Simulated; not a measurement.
# Se on the O site in ZnO: how the atoms around it move

Se on the O site in ZnO, a crystal with space group P6₃mc: charge state +1, in a supercell of 72 atoms whose total spin moment was set to 1 μB. The atoms were relaxed with r²SCAN.

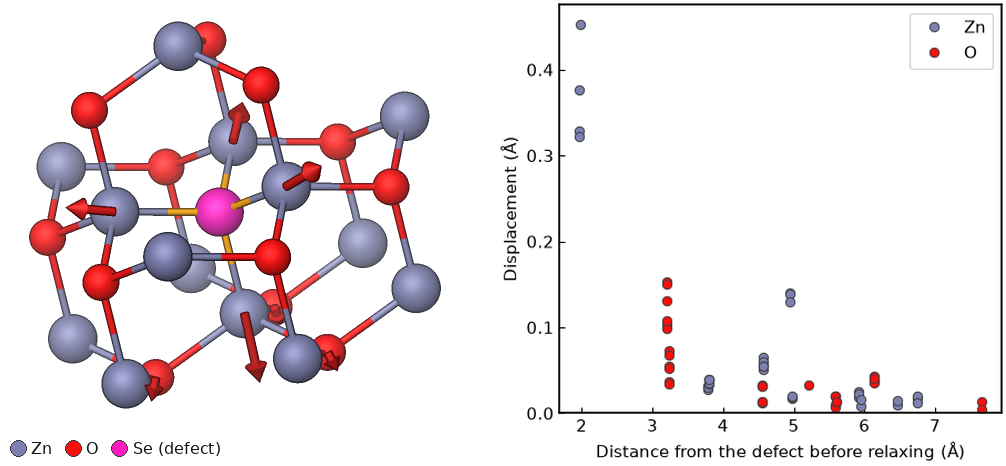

Left: the surroundings of the defect before relaxing, with arrows 3 times as long as the displacements. Right: how far each other atom moves.

The nearest neighbours of the Se atom are four Zn. Their distance from it grows from 1.97 to 2.34 Å on average. The largest displacement of another atom is 0.45 Å; beyond 4.9 Å, half the shortest distance between a defect and its periodic image, no atom moves by more than 0.14 Å.

Run time: 11 min on 4 threads of Arm Neoverse V1, shared host (relaxation of atoms, r2SCAN, spin-polarised, Zn36SeO35, 72 atoms, charge +1, k-mesh 1×1×1, cutoff 500 eV).
